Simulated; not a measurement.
# RbH: states at the band edges and the Seebeck coefficient

RbH in the cubic space group Fm3̄m, a = 5.786 Å. Bands from the unnamed code (LDA, 20 × 20 × 20 k-points) were interpolated to a fine mesh. The Boltzmann equation is solved for rigid bands with a constant relaxation time τ. The cell was relaxed with the same functional.

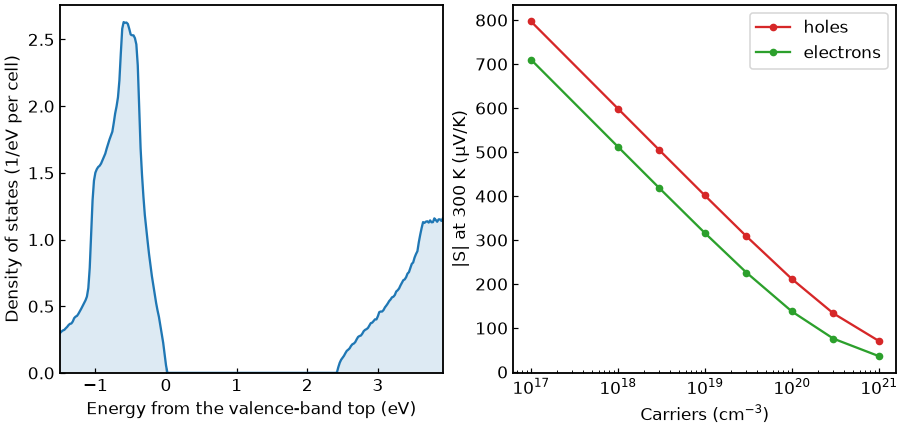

The computed gap is 2.43 eV; gaps from LDA are as a rule too small. Within 0.3 eV of the edges of the gap the cell has 0.18 states below and 0.049 above, both spins counted. Where an edge holds more states, the same number of carriers leaves the Fermi level further out of the band, so |S| is larger for holes: 211 against 138 µV/K for electrons at 10²⁰ cm⁻³.

Measured cost of this study's runs, whether or not they are used above (unnamed code, LDA, RbH, 2 atoms, cutoff 420 eV), all on 2 threads of Arm Neoverse V2, shared host:

| run | k-mesh | dense mesh | runs | wall time |
| --- | --- | --- | --- | --- |
| SCF | 6×6×6 | – | 1 | 0.84 s |
| cell relaxation | 8×8×8 | – | 3 | 1.8 to 2.5 s each |
| SCF, dense-mesh levels and bands, from a saved state | 8×8×8 | 20×20×20 | 1 | 2.9 s |
| SCF and states at listed k-points, from a saved state | 8×8×8 | – | 1 | 1.4 s |
